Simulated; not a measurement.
# Single-point calculation of YbMn2Sb2 (part 1 of 3)

System: YbMn2Sb2 (P-3m1, 5 atoms in the cell).
Method: DFT r2SCAN, scalar-relativistic, plane waves, PAW, spin-polarised.

The structure derives from an entry of the Crystallography Open Database. It belongs to a series of runs on one base structure; here: started with a moment on Ce or Yb. Figures and captions count atoms from 1; the log counts them from 0 in places.

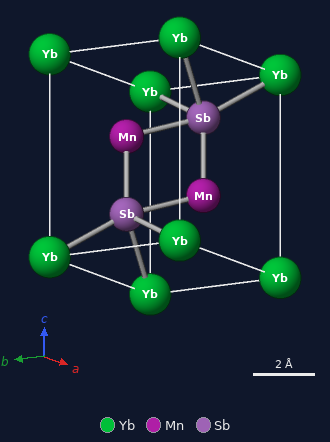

Fig. 1: The structure as given in the input (ball-and-stick view of the cell of the calculation, seen at an oblique angle). An atom can appear more than once, as a periodic image.

## Input file
```yaml
crystal:
  lattice:
    - [4.5333873852, 0.0, 0.0]
    - [-2.2666936926, 3.9260286408, 0.0]
    - [0.0, 0.0, 7.374934798]
  atoms:
    - { symbol: Yb, position: [0.0, 0.0, 0.0], spin: 1.0 }
    - { symbol: Mn, position: [0.3333333333, 0.6666666667, 0.6286322437], spin: 3.5 }
    - { symbol: Mn, position: [0.6666666667, 0.3333333333, 0.3713677563], spin: 3.5 }
    - { symbol: Sb, position: [0.3333333333, 0.6666666667, 0.2450208444] }
    - { symbol: Sb, position: [0.6666666667, 0.3333333333, 0.7549791556] }
basis:
  ecutwfc: 500
kpoints:
  mp_grid: { grid: [6, 6, 4] }
hamiltonian:
  xc: r2scan
scf:
  occupations: { method: gaussian, width: 0.1 }
  lower_state_search: "off"
output:
  forces: true
  stress: true
  eigenvalues: true
  populations: true
  hubbard: { sites: [{ species: Yb, l: f }] }
magnetization:
  spin_polarized: true
```

Machine: 8 threads of Arm Neoverse V1, 24 GiB of memory available, shared host.

Launch command:
```bash
dft run input.yaml --threads 8 --pin off --max-ram 14336MiB --backend cpu --events-out ev --progress --plain --runs-dir out
```

## Output
```
Yb: projections on atomic orbitals take those of the free atom [Kr 4d10] 4f14 5s2 5p6 5d0 6s2, of charge +0.00 (hamiltonian.pseudopotentials.projection_atoms); the dataset's partial waves leave at most 1.5e-4 of an orbital's norm unspanned inside its sphere
Engine: dft, aarch64-unknown-linux-gnu
Pseudopotentials: kind: paw
Pseudopotential: Yb, paw, valence charge 24, recommended cutoff 500 eV (meta_gga), Yb.paw
Pseudopotential: Mn, paw, valence charge 15, recommended cutoff 500 eV (meta_gga), Mn.paw
Pseudopotential: Sb, paw, valence charge 15, recommended cutoff 500 eV (meta_gga), Sb.paw
Functional definition: r2SCAN
  parameter k0 = 0.174
  parameter k1 = 0.065
  parameter a1 = 4.9479
  exchange = r2scan_x(k0 = k0, k1 = k1, a1 = a1)
  correlation = r2scan_c
Crystal: 5 atoms, lattice volume = 131.261 Å³
Basis set: ecut = 500 eV, 3357 PW (Γ), exchange–correlation on 144×144×216 points (64 copies of the dense FFT grid, shifted against one another)
Bands: 56, of which v1, the nominal top of the filled ones, is band 42 counted from 1 (41 counted from 0)
Symmetry: 12 space group operations
Space group: P-3m1 (ITA 164), of the structure as read, at distance tolerance 5.1e-5 Å
Magnetic group: BNS 164.85 (UNI 1315), of the structure as read, at distance tolerance 5.1e-5 Å
k-points: 24 of 144
Non-local potential: Yb, projectors of the file, l = 0: 3, l = 1: 2, l = 2: 2, l = 3: 3
Non-local potential: Mn, projectors of the file, l = 0: 3, l = 1: 2, l = 2: 3, l = 3: 1
Non-local potential: Sb, projectors of the file, l = 0: 2, l = 1: 2, l = 2: 2, l = 3: 2
PAW form: soft (Blöchl's): semilocal exchange-correlation on the pseudo side does not see the compensation charge
PAW frozen core: Yb, regenerated for the run's functional (the file was generated under x = pbe(κ = 0.804, μ = 0.2195149727645171), c = pbe(β = 0.06672455060314922))
PAW frozen core: Mn, regenerated for the run's functional (the file was generated under x = pbe(κ = 0.804, μ = 0.2195149727645171), c = pbe(β = 0.06672455060314922))
PAW frozen core: Sb, regenerated for the run's functional (the file was generated under x = pbe(κ = 0.804, μ = 0.2195149727645171), c = pbe(β = 0.06672455060314922))
PAW one-centre angular grid: Yb, 2702 points (default); XC on 160 Gauss nodes
PAW one-centre angular grid: Mn, 590 points (default); XC on 160 Gauss nodes
PAW one-centre angular grid: Sb, 590 points (default); XC on 160 Gauss nodes
Initial density: superposition of atomic densities (chi_scale 0.1, normalization cell)
Starting moments: Σ|m| = 8 μB on 3 of 5 sites
Initial wavefunctions: pseudopotential atomic-orbital guess
Functional: x = r2scan, c = r2scan; τ floored in thin density (d = 2e-4 eV/Å³)
```

Run time: the r2SCAN single point behind this (5 atoms in its input) took 28 s (wall time) on 8 threads of Arm Neoverse V1. The machine was shared with other jobs. The program was a development build.
